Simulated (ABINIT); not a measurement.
Two runs on CsHgF3 (Pm-3m).

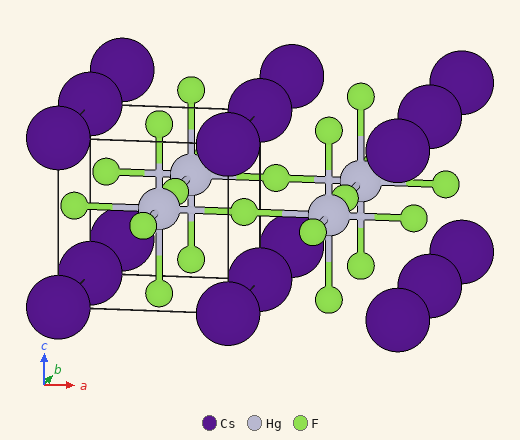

The structure (caesium purple, mercury light grey, fluorine green). 2×2×1 cells are drawn. Some periodic images of atoms are drawn too.

It takes space group Pm-3m (No. 221, cubic). Conventional cell: a = 4.570 Å, b = 4.570 Å, c = 4.570 Å, α = 90.00°, β = 90.00°, γ = 90.00°. Nearest to Cs lie 12 F at 3.23 Å. Hg has 6 F at 2.29 Å nearest. F has 2 Hg at 2.29 Å and 4 Cs at 3.23 Å nearest. Farther neighbours and most contacts between anions are not listed.

```xyz
5
Lattice="4.5700 0.0000 0.0000 0.0000 4.5700 0.0000 0.0000 0.0000 4.5700" Properties=species:S:1:pos:R:3 pbc="T T T"
Cs    0.0000    0.0000    0.0000
Hg    2.2850    2.2850    2.2850
F     0.0000    2.2850    2.2850
F     2.2850    0.0000    2.2850
F     2.2850    2.2850    0.0000
```

The cell and positions come from the Crystallography Open Database and are kept as given unless a step says otherwise. Spin-orbit coupling is left out unless a run names it.

The first (ABINIT, G0W0 on LDA, norm-conserving files, 2×2×2 mesh, 88 bands, screening to 106.1 eV, Godby-Needs plasmon pole) moved the gap on the mesh from 0.45 eV to 2.37 eV.

**Question.** What gap does the second give (ABINIT, evGW on LDA, norm-conserving files, 2×2×2 mesh, 88 bands, screening to 106.1 eV, Godby-Needs plasmon pole, carried to self-consistency)?

3.37 eV, that is +1.00 eV from the first. Updating W too weakens the screening and widens the gap further.

The 2×2×2 mesh is coarse for this cell, which bears on the long-range parts of exchange and screening.

This is the ideal cubic cell; many perovskites, halides above all, are cubic only on average, and local tilts or off-centring can widen the gap.

Wall times in the study that this comes from, which may hold more runs than are used here (ABINIT, LDA, CsHgF3, 5 atoms, cutoff 36 Ha), on shared hosts:

| run | k-mesh | bands | screening cutoff | frequencies | hardware | runs | wall time |
| --- | --- | --- | --- | --- | --- | --- | --- |
| SCF | 4×4×4 | – | – | – | 8 MPI ranks of Arm Neoverse N1 | 1 | 50 s |
| states at fixed density | 2×2×2 | 96 | – | – | 4 MPI ranks × 2 threads of Arm Neoverse N1 | 1 | 41 s |
| screening | 2×2×2 | 88 | 3.9 Ha | plasmon pole | 8 MPI ranks of Arm Neoverse N1 | 1 | 21 s |
| G0W0 self-energy | 2×2×2 | 88 | 3.9 Ha | plasmon pole | 8 MPI ranks of Arm Neoverse N1 | 1 | 9.8 s |
| screening, one cycle | 2×2×2 | 88 | 3.9 Ha | plasmon pole | 8 MPI ranks of Arm Neoverse N1 | 8 | 11 to 18 s each |
| evGW self-energy, one cycle | 2×2×2 | 88 | 3.9 Ha | plasmon pole | 8 MPI ranks of Arm Neoverse N1 | 4 | 50 to 54 s each |

Each time is that of one step. Some steps read the files of earlier runs, which need not all be listed here.

[Paths, hosts, dates, memory and timing lines, banners, echoed tables and standing remarks are left out of the program output.]

[Logs are printed without paths, hosts, clocks, repeated set-up lines and the standing remarks that a program may print on its own settings, such as how far it seeks lower states.]

[Runs of the session that timed out or met a known fault of the program may be left out.]

[Hosts, paths, dates, database ids (printed as entryN), source tags and the programs' standing remarks are cut or masked in the printed files.]

[G0W0 gaps are taken among the corrected bands and points alone; a level outside them can change the order at an edge.]

[Where the unnamed code stands beside ABINIT at settings called matched, ABINIT's density can come from a denser mesh and the files from another edition; pairs whose starting gaps differed by over 0.03 eV were left out, so agreement reads better than it is.]
